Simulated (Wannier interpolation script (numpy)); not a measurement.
# Spin Hall conductivity of ZrH by two programs

ZrH in the tetragonal space group I4̄m2, with a = 3.288 Å and c = 5.009 Å. The same cell went through two programs with PBE and spin–orbit coupling: the unnamed code with soft PAW potentials and a cutoff of 420 eV, Quantum ESPRESSO with norm-conserving potentials and 830 eV. Both sets of Wannier functions (6 × 6 × 6 k-points) were summed by one script, so the plot compares the states and their Wannier functions, not the sum. The component σ^z_xy gives the flow along x of spin along z when the field points along y; the unit is (ħ/e) S/cm, and numbers given in ħ/2e are twice as large. Here x lies along a and z along c.

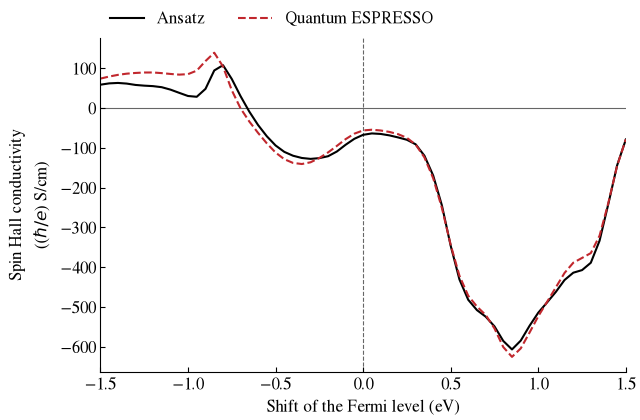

At the Fermi level the spin Hall conductivity σ^z_xy is −67 with the unnamed code and −56 (ħ/e) S/cm with Quantum ESPRESSO. Over the range shown the curves lie at most 70 (ħ/e) S/cm apart, at −0.90 eV, or 11 % of the largest value. Only the intrinsic part is computed, which comes from the bands of the perfect crystal; scattering at impurities adds to it in experiment. Whether ZrH takes this structure at room conditions isn't tested here.

Wall times in the study that this comes from, which may hold more runs than are used here (PBE, spin-orbit, ZrH, 2 atoms), on shared hosts:

| program | run | k-mesh | cutoff | hardware | wall time |
| --- | --- | --- | --- | --- | --- |
| Wannier interpolation script | sums over meshes up to 120×120×120 | 6×6×6 | 420 eV | 4 threads of Arm Neoverse V2 | 66 s |
| Quantum ESPRESSO's pw.x | SCF | 9×9×9 | 829.9 eV | 4 MPI ranks of Arm Neoverse V2 | 29 s |
| Quantum ESPRESSO's pw.x | states at fixed density | 6×6×6 | 829.9 eV | 4 MPI ranks of Arm Neoverse V2 | 1.7 min |
| Wannier interpolation script | sums over meshes up to 120×120×120 | 6×6×6 | 829.9 eV | 4 threads of Arm Neoverse V2 | 52 s |

Each time is that of one step. Some steps read the files of earlier runs, which need not all be listed here.
